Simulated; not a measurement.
**SiC (F-43m): band gap by G0W0 on PBE**

Wanted: the fundamental gap of SiC (F-43m) with a many-body correction, and what it costs.

Main program and level: unnamed code; PBE, then G0W0 on it, plane waves, PAW.

**The experiments to reproduce.**

- Gap 2.4 eV: Tauc optical (indirect) gap of annealed polycrystalline 3C-SiC; UV-VIS spectroscopic ellipsometry, Tauc analysis; film (CVD ultrathin polycrystalline film, annealed, about 5 nm grains) (“On-Demand CMOS-Compatible Fabrication of Ultrathin Self-Aligned SiC Nanowire Arrays”, 2018, pmc:6267454).

- Gap 2.39 eV: band gap at cryogenic temperature; bulk crystal (literature value) (quoted in “Silicon carbide diodes for neutron detection”, 2020, arxiv:2009.14696).

Report form: the programs' logs are mostly left out.

## Step 1: The starting structure

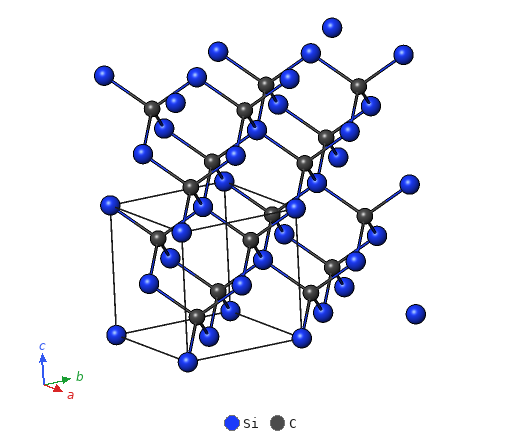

Start, viewed from a free direction; silicon blue, carbon dark grey. 1×2×2 cells are drawn. This picture shows the conventional cell, with its axes. Bonds to atoms that aren't drawn are left out. Some periodic images of atoms are drawn too.

The cell and positions come from the Crystallography Open Database and are kept as given unless a step says otherwise.

## Step 2: Bands along the symmetry lines

The cheap functional maps the bands first; the places of the edges decide which points the dearer methods must see.

This step: DFT, PBE, plane waves, PAW; PAW set soft_1.

Input file input.yaml:

```yaml
crystal:
  lattice:
    - [0.0, 2.179, 2.179]
    - [2.179, 0.0, 2.179]
    - [2.179, 2.179, 0.0]
  atoms:
    - { symbol: Si, position: [0.0, 0.0, 0.0] }
    - { symbol: C, position: [0.25, 0.25, 0.25] }
kpoints:
  mp_grid: { grid: [10, 10, 10] }
  band_path:
    path:
      - [[0.0, 0.0, 0.0], [-0.5, -0.5, 0.0], [-0.375, -0.375, 0.25]]
      - [[-0.375, 0.0, 0.375], [0.0, 0.0, 0.0], [0.0, 0.0, 0.5], [-0.5, -0.25, 0.25], [-0.5, -0.5, 0.0]]
    npoints: 10
hamiltonian:
  xc: pbe
  pseudopotentials: { kind: paw, paw: { folder: soft_1 } }
scf:
  occupations: { method: fermi_dirac, width: 0.02 }
  n_extra_bands: 4
output:
  eigenvalues: true
  write_density: true
  write_potential: true
  elf: true
  volumetric_format: npy
```

Launch:

```
$ dft run input.yaml --threads 3 --pin off --max-ram 92160MiB --backend cuda --events-out ev --progress --plain --runs-dir out --devices 1 --max-vram 13GiB
```

It took 11 s on 1 × NVIDIA H100 80GB HBM3 (shared by 6 runs) with 3 threads of AMD EPYC 7R13 (Zen 3), shared host; peak memory 0.85 GiB; 3.2 s of CPU time.

Numbers from this step:

```
filled bands         : 4
gap                  : 1.360 eV
valence top at       : Γ
conduction bottom at : X
least direct gap     : 4.550 eV
```

The gap is indirect, with the least direct gap 3.19 eV higher.

The electronic bands at the labelled points (eV, zero at the top of the highest nominally filled band; v1 is the highest filled band, c1 the lowest empty one):

```
    point      v4     v3     v2     v1    c1    c2     c3     c4
        Γ  -15.41   0.00   0.00   0.00  6.21  7.31   7.31   7.31
        X  -10.39  -7.80  -3.19  -3.19  1.36  4.33  14.01  14.01
        U  -10.39  -7.28  -5.54  -2.60  3.11  7.77  11.83  12.44
jump to K  -10.39  -7.28  -5.54  -2.60  3.11  7.77  11.83  12.44
        Γ  -15.41   0.00   0.00   0.00  6.21  7.31   7.31   7.31
        L  -11.84  -8.54  -1.05  -1.05  5.43  7.23   7.23  10.04
        W  -10.16  -7.03  -4.99  -4.69  5.21  9.43   9.45   9.77
        X  -10.39  -7.80  -3.19  -3.19  1.36  4.33  14.01  14.01
```

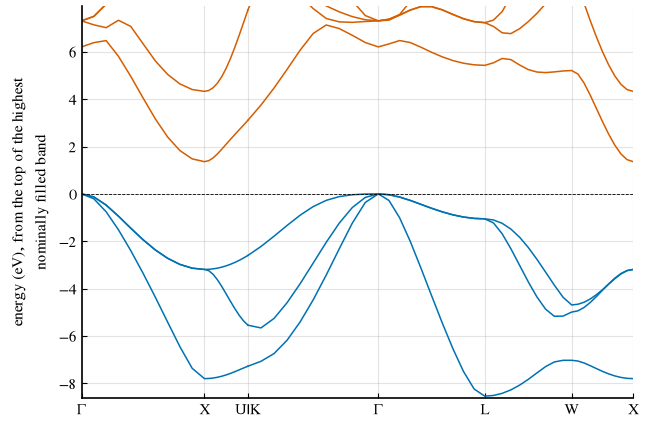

Electronic bands along the path; lines of filled and empty bands in two colours.

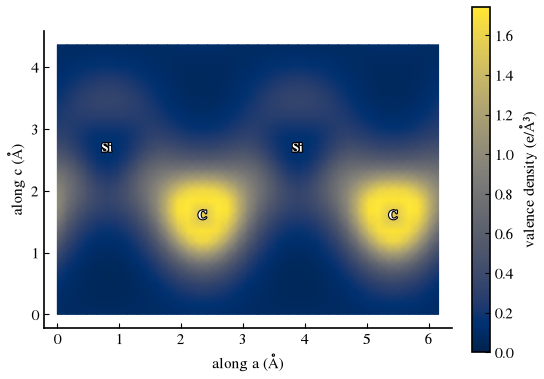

Valence density in the ac plane of a cell with a along [110], b along [-110] and c along [001] of the cube at fractional y = 0.000, with atoms of Si and C within 0.2 Å of it. It is the smooth field of the valence electrons, not physical close to the nuclei. The map starts off the cell's origin, so that atoms lie inside it.

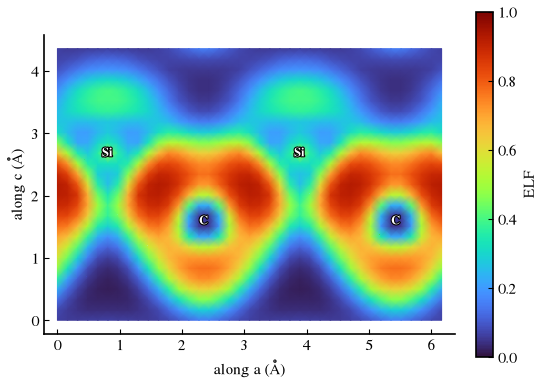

ELF in the ac plane of a cell with a along [110], b along [-110] and c along [001] of the cube at fractional y = 0.000, with atoms of Si and C within 0.2 Å of it. It is the smooth field of the valence electrons, not physical close to the nuclei. The map starts off the cell's origin, so that atoms lie inside it.

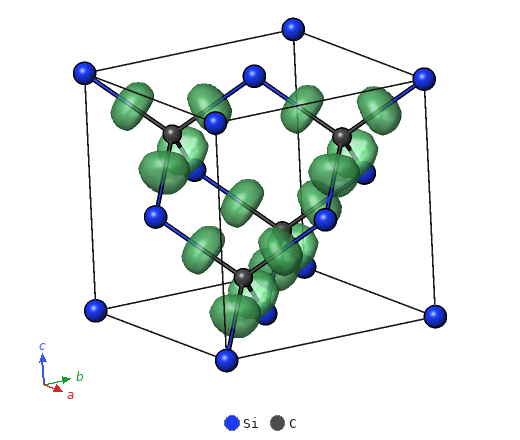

Surface of ELF = 0.84. Bonds to atoms that aren't drawn are left out.

## Step 3: One-shot GW

G0W0 replaces the xc potential by the self-energy, built once from these orbitals. Only a window of levels is corrected, while the sums run over the empty bands that the input names. This step takes hard PAW files.

This step: G0W0 on PBE, plane waves, PAW.

Input file input.yaml:

```yaml
crystal:
  lattice:
    - [0.0, 2.179, 2.179]
    - [2.179, 0.0, 2.179]
    - [2.179, 2.179, 0.0]
  atoms:
    - { symbol: Si, position: [0.0, 0.0, 0.0] }
    - { symbol: C, position: [0.25, 0.25, 0.25] }
kpoints:
  mp_grid: { grid: [10, 10, 10] }
hamiltonian:
  xc: pbe
  pseudopotentials: { kind: paw, source: dft }
scf:
  occupations: { method: fixed }
gw:
  n_empty_bands: 557
  ecut_chi: 520
  qp_bands: [v2, c2]
  qp_kpoints: band_edges
  screening: { model: contour_deformation }
```

Wall time 2.9 min (1 × NVIDIA H100 80GB HBM3 (shared by 6 runs) with 3 threads); peak memory 4.8 GiB; 4.9 min of CPU time.

Numbers from this step:

```
bands summed                                 : 561
RPA ε∞ on this mesh (eigenvalues)            : 6.609, 6.609, 6.609
plane waves in the screening matrix          : 537
q-points in the mesh                         : 1000
G0W0 gap on the mesh                         : 2.375 eV
k of the valence top                         : 0, 0, 0
k of the conduction bottom                   : 0, -0.5, -0.5
starting gap on the mesh                     : 1.359 eV
Z at the valence top                         : 0.7883
Z at the conduction bottom                   : 0.8184
least direct G0W0 gap on the computed points : 5.743 eV
```

The gap on the mesh goes from 1.36 eV to 2.38 eV, a correction of +1.02 eV. Between the two edge states, bare exchange in place of the xc potential would open the gap by 6.71 eV, and correlation takes back 5.69 eV.

Limits: finite bands, cutoff and mesh. v1 is the top filled band, c1 the lowest empty one. Levels before and after the correction, in eV, zero at the valence-band top of each column:

```
           conduction bottom  valence top
Kohn-Sham               1.36         0.00
     G0W0               2.38         0.00
```

```
                         level  occupation  energy (eV)
Kohn-Sham              Γ v2-v1           2        0.000
Kohn-Sham                 Γ c1           0        6.214
Kohn-Sham                 Γ c2           0        7.301
Kohn-Sham  (0 -0.5 -0.5) v2-v1           2       -3.191
Kohn-Sham     (0 -0.5 -0.5) c1           0        1.359
Kohn-Sham     (0 -0.5 -0.5) c2           0        4.321
     G0W0              Γ v2-v1           2        0.000
     G0W0                 Γ c1           0        7.326
     G0W0                 Γ c2           0        8.605
     G0W0  (0 -0.5 -0.5) v2-v1           2       -3.368
     G0W0     (0 -0.5 -0.5) c1           0        2.375
     G0W0     (0 -0.5 -0.5) c2           0        5.517
```

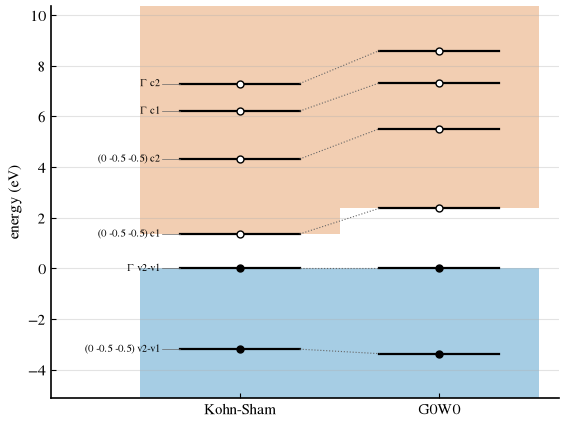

Levels before and after the correction. Shaded: valence and conduction bands. Filled marks are occupied levels, open marks empty ones.

How the two edges are built up, in eV (the quasiparticle level is the starting level plus Σx plus Σc less Vxc):

```
 run               edge  start      Σx     Σc     Vxc     Z     QP
G0W0        valence top   9.51  -18.22   1.62  -15.70  0.79   8.61
G0W0  conduction bottom  10.87   -7.12  -4.06  -11.31  0.82  10.99
```

## Step 4: Outcome

```
PBE gap              : 1.36 eV, indirect
G0W0 gap on the mesh : 2.38 eV, from k = Γ to k = (0.000, -0.500, -0.500)
GW settings          : 10×10×10 mesh, 557 empty bands, screening to 520 eV, hard PAW files
known limits         : not at the basis limit
```

**Reading.** G0W0 changes the gap by +1.02 eV, from 1.36 eV to 2.38 eV on the mesh: the valence edge shifts by −0.89 eV and the conduction edge by +0.12 eV on the run's own scale. Z is 0.79 and 0.82 at the edges, as usual for well-defined quasiparticles. The GW step took 2.9 min, about 16 times the 11 s of the PBE step. The run is at finite bands, cutoff and mesh; with a second rung (352 bands and 380 eV gave 2.35 eV, 561 bands and 520 eV 2.38 eV), a line in one over the bands estimates the limit at 2.41 eV on this mesh. Against experiment, by G0W0@PBE: the gap of 2.38 eV lies −0.02 eV from the measured 2.4 eV (indirect, 2018); the gap of 2.38 eV lies −0.01 eV from the measured 2.39 eV (kind not stated, quoted 2020). The step to the limit would move the fundamental gap by +0.03 eV. The calculation has static nuclei and no excitons; a measured gap holds zero-point and thermal motion, which mostly lowers it.

[Paths, hosts, dates, memory and timing lines, banners, echoed tables and standing remarks are left out of the program output.]

[Logs are printed without paths, hosts, clocks, repeated set-up lines and the standing remarks that a program may print on its own settings, such as how far it seeks lower states.]

[Runs of the session that timed out or met a known fault of the program may be left out.]

[Cells called generated may have been cut or substituted from an entry of the Crystallography Open Database or the Materials Project.]

[Hosts, paths, dates, database ids (printed as entryN), source tags and the programs' standing remarks are cut or masked in the printed files.]
